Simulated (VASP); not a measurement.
# A VASP study of FeSi (SCAN): structure first, properties next, part 5 of 9

Aim: relax FeSi with SCAN, compute its properties on that cell and hold them against experiment. Left out of this account: 1 further run (phonons: its modes failed a check). The start is a computed cell from the Materials Project.

VASP 6.6.1, plane waves and PAW; the level of theory is named at each step.

Still holding for the runs below: The magnetic state follows from one typed start and may not be the lowest. The k-mesh is coarse for a metal.

So far. Step 8 (Volume scan with SCAN, volume scale 0.98): The run ends at a pressure of 5.03 GPa, with forces up to 0.077 eV/Å.

## 9. Volume scan with SCAN, volume scale 1

Level of this step: SCAN, spin-polarised from a ferromagnetic start; plane waves and PAW (Fe, Si) (VASP).

INCAR

```
SYSTEM = FeSi
PREC = Accurate
ENCUT = 400
EDIFF = 1E-06
NELM = 100
ISMEAR = 0
SIGMA = 0.05
LREAL = .FALSE.
ALGO = Normal
METAGGA = SCAN
LASPH = .TRUE.
NBANDS = 39
ISPIN = 2
MAGMOM = 1.207 1.207 1.207 1.207 -0.087 -0.087 -0.087 -0.087
LMAXMIX = 4
LORBIT = 11
LWAVE = .FALSE.
LCHARG = .FALSE.
KPAR = 4
ISIF = 2
```

POSCAR

```
FeSi
1.0
    4.4148076307      0.0000000000      0.0000000000
    0.0000000000      4.4148076307      0.0000000000
    0.0000000000      0.0000000000      4.4148076307
Fe Si
4 4
Direct
    0.8598900321      0.6401099679      0.3598900321
    0.6401099679      0.3598900321      0.8598900321
    0.3598900321      0.8598900321      0.6401099679
    0.1401099679      0.1401099679      0.1401099679
    0.1551726265      0.3448273735      0.6551726265
    0.3448273735      0.6551726265      0.1551726265
    0.6551726265      0.1551726265      0.3448273735
    0.8448273735      0.8448273735      0.8448273735
```

KPOINTS

```
Automatic mesh
0
Gamma
5 5 5
0 0 0
```

Potentials, in the order of the species: Fe and Si (PBE family, release 64).

On the command line:

```console
mpirun -np 4 vasp_std
```

The program printed:

```text
[... set-up lines as in an earlier step ...]
 entering main loop
       N       E                     dE             d eps       ncg     rms          rms(c)
DAV:   1     0.258945717232E+03    0.25895E+03   -0.16527E+04  1716   0.116E+03
DAV:   2    -0.103455168307E+03   -0.36240E+03   -0.33769E+03  1716   0.309E+02
DAV:   3    -0.128559119090E+03   -0.25104E+02   -0.23475E+02  1955   0.990E+01
DAV:   4    -0.129487487870E+03   -0.92837E+00   -0.92120E+00  2322   0.180E+01
[...]
DAV:  17    -0.115487173767E+03    0.18387E-05   -0.10072E-06  1274   0.759E-03    0.228E-03
DAV:  18    -0.115487177954E+03   -0.41865E-05   -0.17731E-07  1096   0.360E-03    0.133E-03
DAV:  19    -0.115487178372E+03   -0.41806E-06   -0.30192E-08  1075   0.160E-03
   1 F= -.11548718E+03 E0= -.11548520E+03  d E =-.395890E-02  mag=     4.1429
```

Run time: 38 s. Hardware: 4 MPI ranks of Intel Xeon 6975P-C (Granite Rapids), shared host; peak memory 0.83 GiB.

From OUTCAR (step 9):

```text
  Total       -0.0124679     -0.0124679     -0.0124679     -0.0000000      0.0000000     -0.0000000
  in kB       -0.2321492     -0.2321492     -0.2321492     -0.0000000      0.0000000     -0.0000000
  external PRESSURE =      -0.2321492 kB  Pullay stress =       0.0000000 kB

 POSITION                                       TOTAL-FORCE (eV/Angst)
 -----------------------------------------------------------------------------------
      3.79625      2.82596      1.58885         0.002661     -0.002661      0.002661
      2.82596      1.58885      3.79625        -0.002661      0.002661      0.002661
      1.58885      3.79625      2.82596         0.002661      0.002661     -0.002661
      0.61856      0.61856      0.61856        -0.002661     -0.002661     -0.002661
      0.68506      1.52235      2.89246         0.000669     -0.000669      0.000669
      1.52235      2.89246      0.68506        -0.000669      0.000669      0.000669
      2.89246      0.68506      1.52235         0.000669      0.000669     -0.000669
      3.72975      3.72975      3.72975        -0.000669     -0.000669     -0.000669
 -----------------------------------------------------------------------------------
    total drift:                               -0.000006     -0.000001     -0.000000

  FREE ENERGIE OF THE ION-ELECTRON SYSTEM (eV)
  ---------------------------------------------------
  free  energy   TOTEN  =      -115.4871783720 eV

  energy  without entropy=     -115.4832194681  energy(sigma->0) =     -115.48519892

[... 3 parts as in an earlier step ...]

[... 1 further part left out ...]
[key lines of the parts left out:]
E-fermi :  10.1339
```

The pressure falls from 5.03 to -0.02 GPa.

The run ends at a pressure of -0.02 GPa, with forces up to 0.0046 eV/Å.

## 10. Volume scan with SCAN, volume scale 1.02

INCAR is that of step 9.

POSCAR, as its differences from that of step 9:

```diff
@@ -2,5 +2,5 @@
 1.0
-    4.4148076307      0.0000000000      0.0000000000
-    0.0000000000      4.4148076307      0.0000000000
-    0.0000000000      0.0000000000      4.4148076307
+    4.4440456194      0.0000000000      0.0000000000
+    0.0000000000      4.4440456194      0.0000000000
+    0.0000000000      0.0000000000      4.4440456194
 Fe Si
```

KPOINTS is that of step 9.

On the command line:

```console
mpirun -np 4 vasp_std
```

The program printed:

```text
[... set-up lines as in an earlier step ...]
 entering main loop
       N       E                     dE             d eps       ncg     rms          rms(c)
DAV:   1     0.256237050223E+03    0.25624E+03   -0.16465E+04  1716   0.114E+03
DAV:   2    -0.103827865550E+03   -0.36006E+03   -0.33725E+03  1716   0.308E+02
DAV:   3    -0.128643213206E+03   -0.24815E+02   -0.23072E+02  1984   0.971E+01
DAV:   4    -0.129587499373E+03   -0.94429E+00   -0.93664E+00  2282   0.182E+01
[...]
DAV:  15    -0.115468752111E+03    0.18102E-04   -0.21443E-05  2101   0.338E-02    0.993E-03
DAV:  16    -0.115468779531E+03   -0.27421E-04   -0.64787E-06  1940   0.176E-02    0.533E-03
DAV:  17    -0.115468780145E+03   -0.61393E-06   -0.14648E-06  1330   0.901E-03
   1 F= -.11546878E+03 E0= -.11546661E+03  d E =-.434994E-02  mag=     4.1643
```

Wall time 35 s (4 MPI ranks); peak memory 0.84 GiB; 2.2 min of CPU time.

OUTCAR, selected parts (step 10):

```text
  Total       -2.5078831     -2.5078831     -2.5078831      0.0000000      0.0000000      0.0000000
  in kB      -45.7806906    -45.7806906    -45.7806906      0.0000000      0.0000000      0.0000000
  external PRESSURE =     -45.7806906 kB  Pullay stress =       0.0000000 kB

 POSITION                                       TOTAL-FORCE (eV/Angst)
 -----------------------------------------------------------------------------------
      3.82139      2.84468      1.59937         0.044953     -0.044953      0.044953
      2.84468      1.59937      3.82139        -0.044953      0.044953      0.044953
      1.59937      3.82139      2.84468         0.044953      0.044953     -0.044953
      0.62266      0.62266      0.62266        -0.044953     -0.044953     -0.044953
      0.68959      1.53243      2.91162         0.010792     -0.010792      0.010792
      1.53243      2.91162      0.68959        -0.010792      0.010792      0.010792
      2.91162      0.68959      1.53243         0.010792      0.010792     -0.010792
      3.75445      3.75445      3.75445        -0.010792     -0.010792     -0.010792
 -----------------------------------------------------------------------------------
    total drift:                               -0.000006     -0.000001     -0.000000

  FREE ENERGIE OF THE ION-ELECTRON SYSTEM (eV)
  ---------------------------------------------------
  free  energy   TOTEN  =      -115.4687801453 eV

  energy  without entropy=     -115.4644302066  energy(sigma->0) =     -115.46660518

 magnetization (x)
# of ion       s       p       d       tot
------------------------------------------
    1        0.008  -0.003   1.219   1.224
    2        0.008  -0.003   1.219   1.224
    3        0.008  -0.003   1.219   1.224
    4        0.008  -0.003   1.219   1.224
    5       -0.022  -0.069   0.000  -0.091
    6       -0.022  -0.069   0.000  -0.091
    7       -0.022  -0.069   0.000  -0.091
    8       -0.022  -0.069   0.000  -0.091
--------------------------------------------------
tot         -0.057  -0.288   4.877   4.532

[... 1 part as in an earlier step ...]

[... 2 further parts left out ...]
[key lines of the parts left out:]
E-fermi :   9.8986
```

Spin moment in the PAW sphere by atom:

```csv
atom,spin moment in the PAW sphere (μB)
Fe1,1.22
Fe2,1.22
Fe3,1.22
Fe4,1.22
Si5,-0.09
Si6,-0.09
Si7,-0.09
Si8,-0.09
```

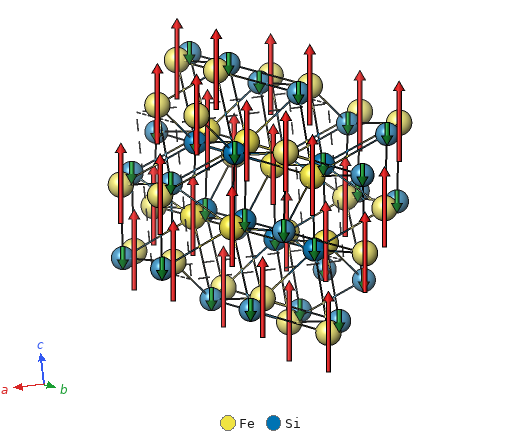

Spin moment in the PAW sphere as arrows, the longest 1.22 μB. Up and down stand for the sign. Arrows give size and sign along the axis of quantisation, drawn up and down the page. Each arrow also spans its atom, so small moments look longer than they are. The two directions have two colours. 1×2×1 cells are drawn. Some periodic images of atoms are drawn too.

The pressure falls from -0.02 to -4.58 GPa.

## 11. Volume scan with SCAN, volume scale 1.04

INCAR is that of step 10.

POSCAR, as its differences from that of step 10:

```diff
@@ -2,5 +2,5 @@
 1.0
-    4.4440456194      0.0000000000      0.0000000000
-    0.0000000000      4.4440456194      0.0000000000
-    0.0000000000      0.0000000000      4.4440456194
+    4.4729038671      0.0000000000      0.0000000000
+    0.0000000000      4.4729038671      0.0000000000
+    0.0000000000      0.0000000000      4.4729038671
 Fe Si
```

KPOINTS is that of step 10.

On the command line:

```console
mpirun -np 4 vasp_std
```

The program printed:

```text
[... set-up lines as in an earlier step ...]
 entering main loop
       N       E                     dE             d eps       ncg     rms          rms(c)
DAV:   1     0.254503790412E+03    0.25450E+03   -0.16600E+04  1716   0.115E+03
DAV:   2    -0.104121335891E+03   -0.35863E+03   -0.33465E+03  1716   0.307E+02
DAV:   3    -0.128707936889E+03   -0.24587E+02   -0.22896E+02  1976   0.971E+01
DAV:   4    -0.129646953564E+03   -0.93902E+00   -0.93050E+00  2300   0.180E+01
[...]
DAV:  17    -0.115405933395E+03   -0.20019E-05   -0.19995E-06  1467   0.104E-02    0.243E-03
DAV:  18    -0.115405934490E+03   -0.10949E-05   -0.46302E-07  1147   0.551E-03    0.131E-03
DAV:  19    -0.115405934318E+03    0.17153E-06   -0.92315E-08  1047   0.243E-03
   1 F= -.11540593E+03 E0= -.11540406E+03  d E =-.375377E-02  mag=     4.2560
```

The job ended after 38 s (4 MPI ranks; peak memory 0.84 GiB; 2.4 min of CPU time).

From OUTCAR (step 11):

```text
  Total       -4.6843788     -4.6843788     -4.6843788     -0.0000000     -0.0000000     -0.0000000
  in kB      -83.8675391    -83.8675391    -83.8675391     -0.0000000     -0.0000000     -0.0000000
  external PRESSURE =     -83.8675391 kB  Pullay stress =       0.0000000 kB

 POSITION                                       TOTAL-FORCE (eV/Angst)
 -----------------------------------------------------------------------------------
      3.84621      2.86315      1.60975         0.082263     -0.082263      0.082263
      2.86315      1.60975      3.84621        -0.082263      0.082263      0.082263
      1.60975      3.84621      2.86315         0.082263      0.082263     -0.082263
      0.62670      0.62670      0.62670        -0.082263     -0.082263     -0.082263
      0.69407      1.54238      2.93052         0.016664     -0.016664      0.016664
      1.54238      2.93052      0.69407        -0.016664      0.016664      0.016664
      2.93052      0.69407      1.54238         0.016664      0.016664     -0.016664
      3.77883      3.77883      3.77883        -0.016664     -0.016664     -0.016664
 -----------------------------------------------------------------------------------
    total drift:                               -0.000005     -0.000001     -0.000000

  FREE ENERGIE OF THE ION-ELECTRON SYSTEM (eV)
  ---------------------------------------------------
  free  energy   TOTEN  =      -115.4059343182 eV

  energy  without entropy=     -115.4021805461  energy(sigma->0) =     -115.40405743

 magnetization (x)
# of ion       s       p       d       tot
------------------------------------------
    1        0.008  -0.004   1.257   1.260
    2        0.008  -0.004   1.257   1.260
    3        0.008  -0.004   1.257   1.260
    4        0.008  -0.004   1.257   1.260
    5       -0.023  -0.073   0.000  -0.096
    6       -0.023  -0.073   0.000  -0.096
    7       -0.023  -0.073   0.000  -0.096
    8       -0.023  -0.073   0.000  -0.096
--------------------------------------------------
tot         -0.060  -0.308   5.027   4.658

[... 1 part as in an earlier step ...]

[... 2 further parts left out ...]
[key lines of the parts left out:]
E-fermi :   9.6721
```

Spin moment in the PAW sphere by atom:

```csv
atom,spin moment in the PAW sphere (μB)
Fe1,1.26
Fe2,1.26
Fe3,1.26
Fe4,1.26
Si5,-0.10
Si6,-0.10
Si7,-0.10
Si8,-0.10
```

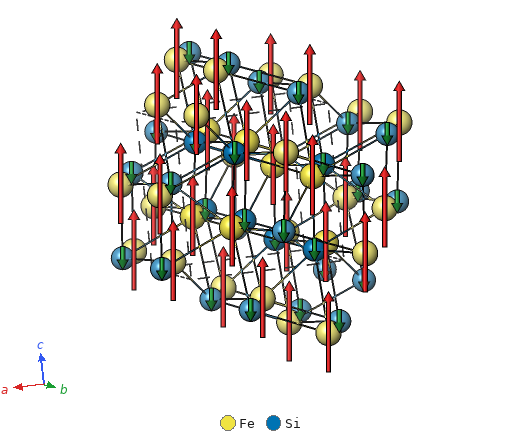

Spin moment in the PAW sphere as arrows, the longest 1.26 μB. Up and down stand for the sign. Arrows give size and sign along the axis of quantisation, drawn up and down the page. Each arrow also spans its atom, so small moments look longer than they are. The two directions have two colours. 1×2×1 cells are drawn. Some periodic images of atoms are drawn too.

The pressure falls from -4.58 to -8.39 GPa.

## 12. Volume scan with SCAN, volume scale 1.06

INCAR is that of step 11.

POSCAR, as its differences from that of step 11:

```diff
@@ -2,5 +2,5 @@
 1.0
-    4.4729038671      0.0000000000      0.0000000000
-    0.0000000000      4.4729038671      0.0000000000
-    0.0000000000      0.0000000000      4.4729038671
+    4.5013944688      0.0000000000      0.0000000000
+    0.0000000000      4.5013944688      0.0000000000
+    0.0000000000      0.0000000000      4.5013944688
 Fe Si
```

KPOINTS is that of step 11.

On the command line:

```console
mpirun -np 4 vasp_std
```

The program printed:

```text
[... set-up lines as in an earlier step ...]
 entering main loop
       N       E                     dE             d eps       ncg     rms          rms(c)
DAV:   1     0.249656399625E+03    0.24966E+03   -0.16675E+04  1716   0.114E+03
DAV:   2    -0.105087139863E+03   -0.35474E+03   -0.33124E+03  1716   0.303E+02
DAV:   3    -0.128735815012E+03   -0.23649E+02   -0.22134E+02  1983   0.947E+01
DAV:   4    -0.129659003140E+03   -0.92319E+00   -0.91682E+00  2340   0.175E+01
[...]
DAV:  16    -0.115300917027E+03   -0.83924E-05   -0.18701E-05  1870   0.299E-02    0.629E-03
DAV:  17    -0.115300920641E+03   -0.36137E-05   -0.58789E-06  1898   0.173E-02    0.315E-03
DAV:  18    -0.115300921020E+03   -0.37986E-06   -0.14358E-06  1378   0.823E-03
   1 F= -.11530092E+03 E0= -.11529930E+03  d E =-.325147E-02  mag=     4.2717
```

Run time: 37 s. Hardware: 4 MPI ranks; peak memory 0.83 GiB.

OUTCAR, selected parts (step 12):

```text
  Total       -6.8241677     -6.8241677     -6.8241677     -0.0000000      0.0000000      0.0000000
  in kB     -119.8723598   -119.8723598   -119.8723598     -0.0000000      0.0000000      0.0000000
  external PRESSURE =    -119.8723598 kB  Pullay stress =       0.0000000 kB

 POSITION                                       TOTAL-FORCE (eV/Angst)
 -----------------------------------------------------------------------------------
      3.87070      2.88139      1.62001         0.110000     -0.110000      0.110000
      2.88139      1.62001      3.87070        -0.110000      0.110000      0.110000
      1.62001      3.87070      2.88139         0.110000      0.110000     -0.110000
      0.63069      0.63069      0.63069        -0.110000     -0.110000     -0.110000
      0.69849      1.55220      2.94919         0.026141     -0.026141      0.026141
      1.55220      2.94919      0.69849        -0.026141      0.026141      0.026141
      2.94919      0.69849      1.55220         0.026141      0.026141     -0.026141
      3.80290      3.80290      3.80290        -0.026141     -0.026141     -0.026141
 -----------------------------------------------------------------------------------
    total drift:                               -0.000004     -0.000000     -0.000000

  FREE ENERGIE OF THE ION-ELECTRON SYSTEM (eV)
  ---------------------------------------------------
  free  energy   TOTEN  =      -115.3009210204 eV

  energy  without entropy=     -115.2976695537  energy(sigma->0) =     -115.29929529

 magnetization (x)
# of ion       s       p       d       tot
------------------------------------------
    1        0.008  -0.005   1.274   1.276
    2        0.008  -0.005   1.274   1.276
    3        0.008  -0.005   1.274   1.276
    4        0.008  -0.005   1.274   1.276
    5       -0.024  -0.076   0.000  -0.100
    6       -0.024  -0.076   0.000  -0.100
    7       -0.024  -0.076   0.000  -0.100
    8       -0.024  -0.076   0.000  -0.100
--------------------------------------------------
tot         -0.064  -0.325   5.094   4.705

[... 1 part as in an earlier step ...]

[... 2 further parts left out ...]
[key lines of the parts left out:]
E-fermi :   9.4536
```

The pressure falls from -8.39 to -11.99 GPa.

The run ends at a pressure of -11.99 GPa, with forces up to 0.19 eV/Å.

## 13. Fit for SCAN

This step: Birch-Murnaghan fit, SCAN; plane waves and PAW (VASP 6.6.1).

Derived from the runs above.

The fit is poor or the pressure derivative of its modulus unusual (most solids lie near 4 to 5), which can come from the mesh or from a state that changes along the scan.

This step gave:

| Quantity | Value |
| --- | --- |
| pressure derivative of the bulk modulus | 10.99 |
| r.m.s. error of the fit | 6.13e-4 eV/atom |
| minimum inside the sampled range | yes |
| bulk modulus | 251.2 GPa |
| equilibrium volume of the fit | 10.76 Å³/atom |

Energy above the fitted minimum against volume:

```csv
volume (Å³/atom),energy above the fitted minimum (eV/atom)
10.111,0.0400
10.326,0.0153
10.541,0.00470
10.756,4.1e-4
10.971,0.00273
11.186,0.0106
11.401,0.0236
```

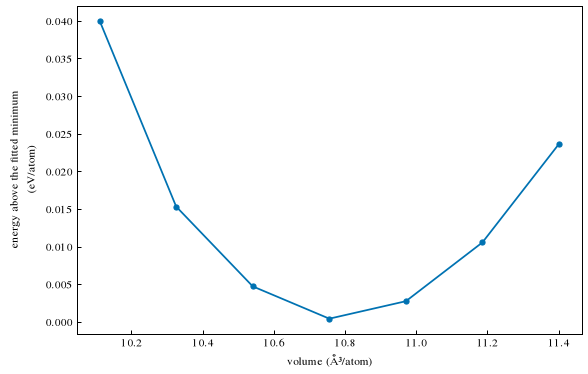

Energy above the fitted minimum against volume.

The fitted volume lies +0.07 % from the relaxed one. The atoms bear forces along the scan, since they were held; freeing them would lower the modulus.

## 14. Volume scan with SCAN, volume scale 0.94 (run 2)

This step: SCAN, spin-polarised from a ferromagnetic start; plane waves and PAW (Fe, Si) (VASP 6.6.1).

INCAR is that of step 12.

POSCAR, as its differences from that of step 12:

```diff
@@ -2,5 +2,5 @@
 1.0
-    4.5013944688      0.0000000000      0.0000000000
-    0.0000000000      4.5013944688      0.0000000000
-    0.0000000000      0.0000000000      4.5013944688
+    4.3246842277      0.0000000000      0.0000000000
+    0.0000000000      4.3246842277      0.0000000000
+    0.0000000000      0.0000000000      4.3246842277
 Fe Si
```

KPOINTS is that of step 12.

On the command line:

```console
mpirun -np 4 vasp_std
```

The program printed:

```text
[... set-up lines as in an earlier step ...]
 entering main loop
       N       E                     dE             d eps       ncg     rms          rms(c)
[... 25 cycles as in an earlier step ...]
   1 F= -.11517578E+03 E0= -.11516834E+03  d E =-.148772E-01  mag=     2.8246
```

Run time: 40 s. Hardware: 4 MPI ranks; peak memory 0.79 GiB; 2.6 min of CPU time.

From OUTCAR (step 14):

```text
[... 7 parts as in an earlier step ...]

[... 1 further part left out ...]
[key lines of the parts left out:]
E-fermi :  10.7745
```

Spin moment in the PAW sphere by atom:

```csv
atom,spin moment in the PAW sphere (μB)
Fe1,0.815
Fe2,0.815
Fe3,0.815
Fe4,0.815
Si5,-0.057
Si6,-0.057
Si7,-0.057
Si8,-0.057
```

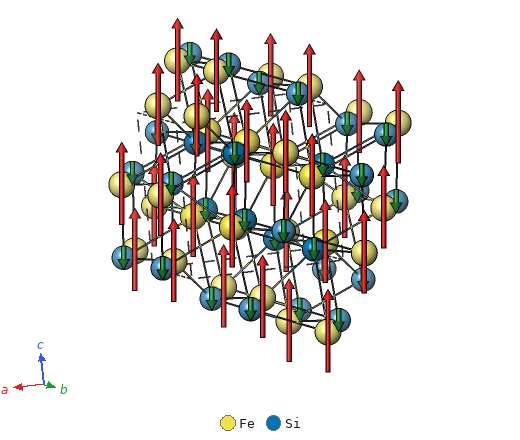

Spin moment in the PAW sphere as arrows, the longest 0.815 μB. Up and down stand for the sign. Arrows give size and sign along the axis of quantisation, drawn up and down the page. Each arrow also spans its atom, so small moments look longer than they are. The two directions have two colours. 1×2×1 cells are drawn. Some periodic images of atoms are drawn too.

The pressure here is 14.70 GPa.

## 15. Volume scan with SCAN, volume scale 0.96 (run 2)

INCAR is that of step 14.

POSCAR, as its differences from that of step 14:

```diff
@@ -2,5 +2,5 @@
 1.0
-    4.3246842277      0.0000000000      0.0000000000
-    0.0000000000      4.3246842277      0.0000000000
-    0.0000000000      0.0000000000      4.3246842277
+    4.3551407539      0.0000000000      0.0000000000
+    0.0000000000      4.3551407539      0.0000000000
+    0.0000000000      0.0000000000      4.3551407539
 Fe Si
```

KPOINTS is that of step 14.

On the command line:

```console
mpirun -np 4 vasp_std
```

The program printed:

```text
[... set-up lines as in an earlier step ...]
 entering main loop
       N       E                     dE             d eps       ncg     rms          rms(c)
[... 21 cycles as in an earlier step ...]
   1 F= -.11536824E+03 E0= -.11536599E+03  d E =-.448200E-02  mag=     4.0202
```

The job ended after 33 s (4 MPI ranks; peak memory 0.78 GiB).

Parts of OUTCAR (step 15):

```text
[... 7 parts as in an earlier step ...]

[... 1 further part left out ...]
[key lines of the parts left out:]
E-fermi :  10.6206
```

The pressure falls from 14.70 to 10.89 GPa.

The run ends at a pressure of 10.89 GPa, with forces up to 0.17 eV/Å.

(Part 5 of 9 ends here.)

[Lines on the potential files, build, host, timing and source positions are cut from VASP's logs without a mark.]

[Logs are printed without paths, hosts, clocks, repeated set-up lines and the standing remarks that a program may print on its own settings, such as how far it seeks lower states.]

[Hosts, paths, dates, database ids (printed as entryN), source tags and the programs' standing remarks are cut or masked in the printed files.]

[A measured line is paired with the nearest computed mode of its activity, which favours agreement.]

[In band tables of VASP the shares of atoms and orbitals are scaled to a sum of 1 inside the atoms' spheres.]
